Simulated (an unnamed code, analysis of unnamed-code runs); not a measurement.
# Br_S under the (101) surface of LaS2: energy against depth, part 2 of 2

Question: does neutral Br_S prefer the (101) surface of LaS2 or the inside, and by how much? The same defect is put at one site in each of several layers from the top towards the middle of one slab. Model: a cell of 48 host atoms with 1 S taken out and 1 Br put in.

unnamed code; plane-wave PAW DFT, PBE and LDA; a slab with vacuum, neutral defects.

So far. Step 2 (The clean slab): On a dense mesh the slab's energy differs by under 1 meV an atom, so the sampling is kept; the layers are compared at one sampling, where most of this error should cancel, which was not tested. Step 3 (Does the supercell reconstruct?): Atoms end at most 0.00 Å from the small cell's positions, so the small cell's structure is at least a local minimum.

## Step 4: The defect, layer by layer

Level of this step: plane-wave PAW DFT, PBE, periodic cell with vacuum; relaxation of a neutral defect in a slab; PAW set soft_1 (unnamed code).

Each layer's defect is relaxed from random displacements. Layer 1 is shown in full.

Contents of layer1_M1.relax/input.yaml:

```yaml
crystal:
  lattice:
    - [8.287682, 0.0, 0.0]
    - [0.0, 11.623603, 0.0]
    - [0.0, 0.0, 24.0]
  atoms:
    - { symbol: La, position: [0.12233318, 0.83638661, 0.35800603] }
    - { symbol: La, position: [0.12554119, 0.32497486, 0.60438256] }
    - { symbol: La, position: [0.38815083, 0.93714472, 0.52864419] }
    - { symbol: La, position: [0.38931449, 0.42513848, 0.29171446] }
    - { symbol: La, position: [0.36949389, 0.14744467, 0.38757449] }
    - { symbol: La, position: [0.37152028, 0.64923381, 0.64872777] }
    - { symbol: La, position: [0.14080247, 0.06312468, 0.70349323] }
    - { symbol: La, position: [0.12273576, 0.58666682, 0.48596003] }
    - { symbol: S, position: [0.14796031, 0.06605442, 0.5836482] }
    - { symbol: S, position: [0.1406925, 0.59124122, 0.31368328] }
    - { symbol: S, position: [0.63856885, 0.54255475, 0.22936202] }
    - { symbol: S, position: [0.35914092, 0.21801365, 0.51287177] }
    - { symbol: S, position: [0.39314428, 0.89153636, 0.69005219] }
    - { symbol: S, position: [0.38518614, 0.44255373, 0.41832961] }
    - { symbol: S, position: [0.0197912, 0.3189319, 0.46404683] }
    - { symbol: S, position: [-0.11096672, 0.95783718, 0.77154452] }
    - { symbol: S, position: [0.12452922, 0.00858241, 0.44080093] }
    - { symbol: S, position: [0.12229848, 0.51591141, 0.68414858] }
    - { symbol: S, position: [0.37306027, 0.73844434, 0.43707668] }
    - { symbol: S, position: [0.38289713, 0.23550623, 0.67742924] }
    - { symbol: S, position: [0.37291922, 0.95978341, 0.31312208] }
    - { symbol: S, position: [0.36959894, 0.49292255, 0.55876362] }
    - { symbol: S, position: [0.1303279, 0.25793709, 0.31772434] }
    - { symbol: S, position: [0.12641542, 0.76451761, 0.56964313] }
    - { symbol: La, position: [0.622301, 0.83638493, 0.35797876] }
    - { symbol: La, position: [0.62554714, 0.32505837, 0.60441085] }
    - { symbol: La, position: [0.88815288, 0.93725221, 0.52866632] }
    - { symbol: La, position: [0.88931769, 0.42517474, 0.29175841] }
    - { symbol: La, position: [0.86949808, 0.14736349, 0.38754491] }
    - { symbol: La, position: [0.87155804, 0.64925363, 0.64872335] }
    - { symbol: La, position: [0.64076455, 0.06317357, 0.70348956] }
    - { symbol: La, position: [0.62272375, 0.58667831, 0.48595559] }
    - { symbol: S, position: [0.64781647, 0.06608536, 0.58366434] }
    - { symbol: S, position: [0.64054695, 0.59117658, 0.31376204] }
    - { symbol: S, position: [1.13852397, 0.54243592, 0.2293097] }
    - { symbol: S, position: [0.85894929, 0.21795376, 0.51287006] }
    - { symbol: S, position: [0.89312326, 0.89158006, 0.69006292] }
    - { symbol: S, position: [0.88526637, 0.44253236, 0.41834385] }
    - { symbol: S, position: [0.51986787, 0.31903177, 0.46403335] }
    - { symbol: Br, position: [0.38902844, 0.95775952, 0.77154176] }
    - { symbol: S, position: [0.62449099, 0.00857915, 0.44078718] }
    - { symbol: S, position: [0.62230422, 0.51594873, 0.68417526] }
    - { symbol: S, position: [0.87307276, 0.73843111, 0.437056] }
    - { symbol: S, position: [0.88296556, 0.23548705, 0.67741992] }
    - { symbol: S, position: [0.87293087, 0.95972823, 0.31310486] }
    - { symbol: S, position: [0.86958854, 0.49292414, 0.55877165] }
    - { symbol: S, position: [0.63034863, 0.25792791, 0.3177157] }
    - { symbol: S, position: [0.62647593, 0.76452363, 0.5696382] }
basis:
  ecutwfc: 420
  xc_grid: 2
hamiltonian:
  xc: pbe
  pseudopotentials: { kind: paw, paw: { folder: soft_1 } }
kpoints:
  mp_grid: { grid: [2, 2, 1] }
magnetization:
  spin_polarized: true
  initial_magnetization: 1
  spin_locking: { lock_magnetization: hard }
scf:
  occupations: { method: fermi_dirac, width: 0.01 }
  max_iter: 100
output:
  forces: true
relax:
  f_tol: 0.03
  max_steps: 90
  random_displacement: { amplitude: 0.05, seed: 1706 }
```

The run is started by

```bash
$ dft run input.yaml --threads 32 --pin off --max-ram 84787MiB --backend cuda --events-out ev --progress --plain --runs-dir out --max-vram 78GiB
```

What it wrote:

```text
Warning: where an SCF of this run starts from atoms to list the orders of its open shells, La (sites 0, 1, 2, 3, 4, 5, 6, 7, 24, 25, 26, 27, 28, 29, 30, 31, from 0) starts with 0.12 μB on its 4f shell [...]
[...]
Crystal: 48 atoms, lattice volume = 2311.985 Å³
Basis set: ecut = 420 eV, 45181 PW (Γ), exchange–correlation on 120×160×324 points (8 copies of the dense FFT grid, shifted against one another)
[...]
SCF 2 converged in 8 iterations: F = -130834.187881 eV  dr2 = 3.05e-6
[...]
SCF 7 converged in 9 iterations: F = -130835.117474 eV  dr2 = 6.41e-8
[...]
relax step   9: F+E_penalty+E_count = -130835.26516000 eV  Δ(F+E_penalty+E_count) = -7.921e-2 eV  max|allowed force component| = 2.435e-1 eV/Å  Δτ_max = 0.1953 Å  (7 SCF iters, dr2 threshold 1.00e-4 e [...]
[...]
relax step  14: F+E_penalty+E_count = -130835.35677028 eV  Δ(F+E_penalty+E_count) = -3.641e-3 eV  max|allowed force component| = 6.810e-2 eV/Å  Δτ_max = 0.0309 Å  (8 SCF iters, accepted)
[...]
relax step  24: F+E_penalty+E_count = -130835.76021732 eV  Δ(F+E_penalty+E_count) = -2.409e-3 eV  max|allowed force component| = 2.919e-2 eV/Å  Δτ_max = 0.0131 Å  (6 SCF iters, dr2 threshold 4.62e-6 e [...]
[...]
--- Relaxed structure (25 steps of the walk, 25 accepted, 0 SCFs on fresh bases) ---
[...]
```

It took 48 s on 1 × NVIDIA GB200 with 32 threads of Arm Neoverse V2, shared host; peak memory 1.8 GiB.

Relaxation path (22 of 25):

```csv
step,energy less that of the first step (eV),largest force component (eV/Å)
1,0.0000,6.9309
2,-1.6965,2.4480
3,-2.2899,0.8843
4,-2.3890,0.5484
6,-2.5725,0.1799
7,-2.6261,0.2744
8,-2.6945,0.3428
9,-2.7738,0.2435
10,-2.8005,0.3119
11,-2.8303,0.1420
12,-2.8521,0.0906
14,-2.8654,0.0681
15,-2.8679,0.1293
16,-2.8802,0.1343
17,-2.9471,0.3543
18,-3.0534,0.4603
19,-3.1911,0.2255
20,-3.2339,0.1314
22,-3.2622,0.0651
23,-3.2664,0.0792
24,-3.2688,0.0292
25,-3.2688,0.0292
```

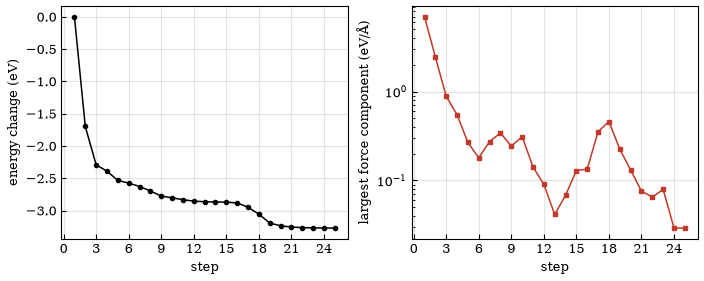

Energy and largest force along the relaxation.

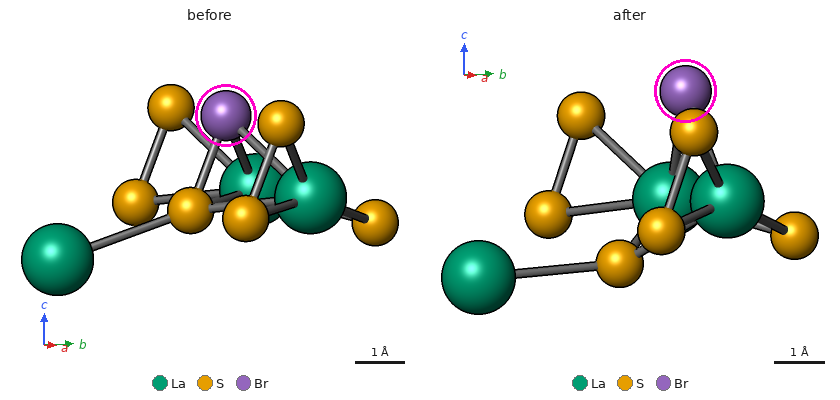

Before and after: the atoms that start within 5 Å of the centre. Br40, which moves most, is ringed if it is among them.

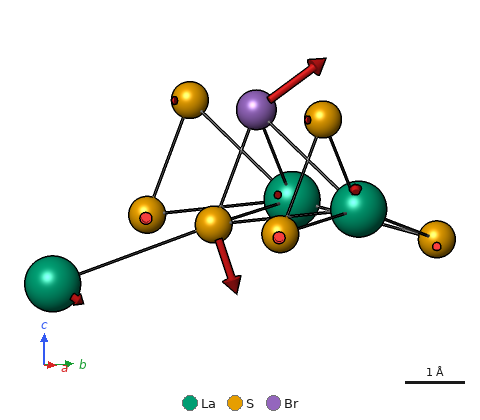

Displacements in the relaxation from the typed sites near the centre, exaggerated, the mean shift taken out; the longest in the cell stands for 1.17 Å.

The atoms that moved most (Å, from the sites as typed, ahead of the random displacement, the mean shift of all atoms taken out):

```csv
atom,dx,dy,dz,length
Br40,-0.140,0.964,0.641,1.166
S13,-0.059,0.315,-0.870,0.927
S36,-0.309,-0.534,0.588,0.852
S15,0.379,-0.014,0.022,0.380
S38,0.025,-0.305,0.069,0.314
La27,-0.045,-0.234,-0.172,0.294
La8,0.061,-0.182,-0.173,0.259
La26,-0.058,0.149,0.182,0.242
```

Neighbours of Br40 at the end:

```csv
atom,distance (Å)
La31,2.996
La7,3.025
S20,3.730
S13,3.748
S16,4.251
S37,5.187
S44,5.453
S9,5.615
```

Among the bonds that opened: S13–Br40 2.10 to 3.75 Å.

Among the atoms that came to bonding distance: S33–S36 2.09 Å (from 3.01).

All relaxations:

```csv
layer,depth (Å),moment (μB),outcome,structures computed,largest displacement from the input (Å),time
1,0.00,1,converged,25,1.17,48 s
2,2.10,1,converged,17,0.40,34 s
3,1.96,1,converged,19,2.30,41 s
4,4.51,1,converged,14,0.47,35 s
```

The relaxation ends 68 meV an atom lower than the displaced start, with a largest force component of 0.029 eV/Å.

## Step 5: Energies and states

Single points on the relaxed structures give the energies, all at one sampling, and show where the defect's states lie.

Contents of layer1_M1.point.pbe/input.yaml:

```yaml
crystal:
  lattice:
    - [8.287682, 0.0, 0.0]
    - [0.0, 11.623603, 0.0]
    - [0.0, 0.0, 24.0]
  atoms:
    - { symbol: La, position: [0.12290493, 0.83672784, 0.35586703] }
    - { symbol: La, position: [0.11894104, 0.32935217, 0.6045554] }
[... 4 atom lines left out ...]
    - { symbol: La, position: [0.13113859, 0.06051646, 0.70390206] }
[... 5 atom lines left out ...]
    - { symbol: S, position: [0.38585129, 0.91840229, 0.65370207] }
[... 2 atom lines left out ...]
    - { symbol: S, position: [-0.11953679, 0.95175315, 0.77123775] }
[... 3 atom lines left out ...]
    - { symbol: S, position: [0.37204066, 0.23745274, 0.67544332] }
[... 10 atom lines left out ...]
    - { symbol: La, position: [0.62267386, 0.06456069, 0.70898854] }
[... 8 atom lines left out ...]
    - { symbol: Br, position: [0.37188149, 1.04049433, 0.79815131] }
[... 7 atom lines left out ...]
    - { symbol: S, position: [0.63456055, 0.76137895, 0.56400455] }
basis:
  ecutwfc: 420
  xc_grid: 2
hamiltonian:
  xc: pbe
  pseudopotentials: { kind: paw, paw: { folder: soft_1 } }
kpoints:
  mp_grid: { grid: [2, 2, 1] }
magnetization:
  spin_polarized: true
  initial_magnetization: 1
  spin_locking: { lock_magnetization: hard }
scf:
  occupations: { method: fermi_dirac, width: 0.01 }
  max_iter: 100
output:
  forces: true
  eigenvalues: true
  eigenstates: { localisation: true }
  populations: true
checkpoint:
  write: "../layer1_M1.point.pbe.run"
  compress: false
  write_wavefunctions: false
  write_every: 100000
```

What it wrote:

```text
[...]
Crystal: 48 atoms, lattice volume = 2311.985 Å³
Basis set: ecut = 420 eV, 45181 PW (Γ), exchange–correlation on 120×160×324 points (8 copies of the dense FFT grid, shifted against one another)
[...]
spin=Collinear: Resta preconditioning applied to the charge; magnetization (m = ρ↑ − ρ↓) channel mixes plain (no charge-response kernel on spin).
SCF iter   2: F=—  HF=-130817.802536 eV  |F-HF|=—  |Δ(HF+E_count)|=    2.52e1  Δρ=9.40e-3 (↑9.40e-3 ↓8.53e-3)  dr2=1.32e1  dr2_m=1.48e-1  M=1.000 μB ∫|m|=1.047 μB  β_m=0.53  ethr=3.10e-3  ⟨swp⟩=3.0  H [...]
[...]
SCF iter   4: F=—  HF=-130835.771454 eV  |F-HF|=—  |Δ(HF+E_count)|=   3.36e-1  Δρ=1.02e-3 (↑9.95e-4 ↓1.02e-3)  dr2=2.44e-1  dr2_m=5.92e-4  M=1.000 μB ∫|m|=1.094 μB  β_m=0.63  ethr=1.92e-4  ⟨swp⟩=5.9   [...]
SCF iter   5: F=—  HF=-130835.747142 eV  |F-HF|=—  |Δ(HF+E_count)|=   2.43e-2  Δρ=3.37e-4 (↑3.11e-4 ↓3.37e-4)  dr2=1.29e-2  dr2_m=1.82e-4  M=1.000 μB ∫|m|=1.099 μB  β_m=0.82  ethr=6.62e-5  ⟨swp⟩=4.5   [...]
[...]
SCF 1 converged in 12 iterations: F = -130835.760217 eV  dr2 = 9.83e-9
[...]
SCF converged after 12 iterations
[...]
--- Löwdin populations: 48 sites ---
[...]
spilling = 0.003555 (of n_electrons = 369.000000)
[...]
```

Wall time 7.8 s (1 × NVIDIA GB200 with 32 threads); peak memory 3.5 GiB.

From eigenstates.tsv, first k-point; energies on the run's zero. The participation number counts the atoms that a state is spread over, of 48; bands count from 0.

```csv
spin,band,energy (eV),occupation,participation,largest share on,share
down,178,0.784,1.00,10.9,S23,0.19
down,179,0.833,1.00,12.6,S42,0.17
down,180,0.852,1.00,12.8,S18,0.21
down,181,0.919,1.00,15.0,S20,0.13
down,182,0.990,1.00,8.5,S20,0.30
down,183,1.036,1.00,7.7,S44,0.30
down,184,1.671,0.00,6.3,S9,0.30
down,185,2.519,0.00,28.7,La29,0.07
down,186,3.003,0.00,19.4,S14,0.13
down,187,3.079,0.00,21.2,La4,0.10
down,188,3.253,0.00,26.2,La8,0.07
up,179,0.802,1.00,13.6,S44,0.17
up,180,0.836,1.00,8.5,S18,0.26
up,181,0.906,1.00,13.8,S18,0.16
up,182,0.965,1.00,10.4,S20,0.25
up,183,1.013,1.00,7.5,S44,0.31
up,184,1.289,1.00,7.4,S9,0.25
up,185,2.516,0.00,28.7,La29,0.07
up,186,2.975,0.00,15.6,S14,0.16
up,187,3.074,0.00,21.3,La4,0.10
up,188,3.240,0.00,26.7,La8,0.07
up,189,3.342,0.00,17.0,S11,0.11
```

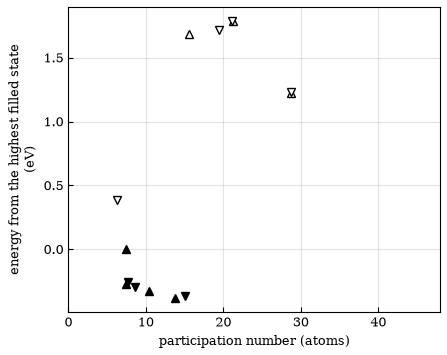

States next to the filling edge at the first k-point: energy against spread. Filled marks are occupied, open marks empty; triangles up and down are the spins.

Under PBE, periodic cell with vacuum at the first k-point of a 2×2×1 Γ-centred mesh, the highest filled state is spin up, spread over 7 of 48 atoms, and the lowest empty one, 0.38 eV above it, is spin down, spread over 6 of 48 atoms.

The largest moments in the atoms' spheres: S9 0.31, S36 0.15, S13 0.08, S33 0.04, S14 0.02, La3 0.01 μB.

Against the clean slab and S (S12 rings, Pnnm; not the stable S8 form) and Br (solid Br2 (Cmce)):

```csv
layer,depth (Å),total moment (μB),formation energy (eV),against the deepest layer (eV)
1,0.00,1,-0.97,-0.64
2,2.10,1,-0.72,-0.39
3,1.96,1,-0.06,0.27
4,4.51,1,-0.32,0.00
```

## Step 6: The same structures under LDA

LDA on the same structures tests whether the order of the layers belongs to the functional.

layer1_M1.point.lda/input.yaml, as its differences from layer1_M1.point.pbe/input.yaml of step 5:

```diff
@@ -26,4 +26,4 @@
 hamiltonian:
-  xc: pbe
-  pseudopotentials: { kind: paw, paw: { folder: soft_1 } }
+  xc: lda
+  pseudopotentials: { kind: paw, paw: { folder: soft_1 }, xc_functional: pbe }
 kpoints:
@@ -36,3 +36,3 @@
   occupations: { method: fermi_dirac, width: 0.01 }
-  max_iter: 100
+  max_iter: 80
 output:
@@ -43,3 +43,3 @@
 checkpoint:
-  write: "../layer1_M1.point.pbe.run"
+  write: "../layer1_M1.point.lda.run"
   compress: false
```

What it wrote:

```text
[...]
Crystal: 48 atoms, lattice volume = 2311.985 Å³
Basis set: ecut = 420 eV, 45181 PW (Γ), exchange–correlation on 120×160×324 points (8 copies of the dense FFT grid, shifted against one another)
[...]
SCF iter   2: F=—  HF=-126942.678786 eV  |F-HF|=—  |Δ(HF+E_count)|=    1.73e1  Δρ=8.77e-3 (↑8.77e-3 ↓8.16e-3)  dr2=1.21e1  dr2_m=1.45e-1  M=1.000 μB ∫|m|=1.039 μB  β_m=0.51  ethr=3.10e-3  ⟨swp⟩=3.0  H [...]
SCF iter   3: F=—  HF=-126952.669938 eV  |F-HF|=—  |Δ(HF+E_count)|=    9.99e0  Δρ=2.64e-3 (↑2.49e-3 ↓2.64e-3)  dr2=6.33e-1  dr2_m=1.07e-2  M=1.000 μB ∫|m|=1.044 μB  β_m=0.70  ethr=3.10e-3  ⟨swp⟩=3.9   [...]
[...]
SCF 1 converged in 12 iterations: F = -126952.763249 eV  dr2 = 8.20e-9
[...]
SCF converged after 12 iterations
[...]
--- Löwdin populations: 48 sites ---
[...]
spilling = 0.003691 (of n_electrons = 369.000000)
[...]
```

The job ended after 7.1 s (1 × NVIDIA GB200 with 32 threads; peak memory 3.6 GiB).

Against the clean slab and S (S12 rings, Pnnm; not the stable S8 form) and Br (solid Br2 (Cmce)):

```csv
layer,depth (Å),total moment (μB),formation energy (eV),against the deepest layer (eV)
1,0.00,1,-0.95,-0.67
2,2.10,1,-0.69,-0.41
3,1.96,1,0.09,0.37
4,4.51,1,-0.28,0.00
```

The highest layer obtained now stands −0.67 eV from the deepest, against −0.64 eV before.

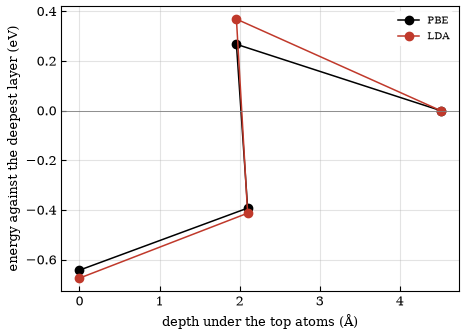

Lowest energy of the defect in each layer, against the deepest one.

## Step 7: Outcome

- highest less deepest of the layers obtained (PBE): -0.64 eV
- layer of the lowest energy (PBE), structures unlike: 1
- highest less deepest of the layers obtained (LDA): -0.67 eV
- layer of the lowest energy (LDA), structures unlike: 1

In words: Under PBE Br_S is 0.64 eV lower in layer 1 than in layer 4, 4.5 Å down. But host atoms moved by over 1.2 Å in layer 3 at 1 μB (2.3 Å): the surface or the defect's shell rebuilt itself there, so the layers are not compared like for like and these differences are no segregation energies. The functionals give the same layer as lowest. The clean slab's gap at this sampling is 1.31 eV. Limits: neutral states alone; one site a layer, which need not be the same crystallographic site in every layer, at most four layers; one defect on one side of the slab, 8.3 Å from its images and with no dipole correction; the deepest layer of so thin a slab is not yet bulk, and the thickness was not varied; the in-plane lattice is the database's, not relaxed here; no adsorbates, no temperature.

[Logs are printed without paths, hosts, clocks, repeated set-up lines and the standing remarks that a program may print on its own settings, such as how far it seeks lower states.]

[Hosts, paths, dates, database ids (printed as entryN), source tags and the programs' standing remarks are cut or masked in the printed files.]

[Maps of the electrostatic potential energy from the unnamed code leave out the sawtooth potential of an applied field or a dipole correction, so their vacuum need not be flat.]
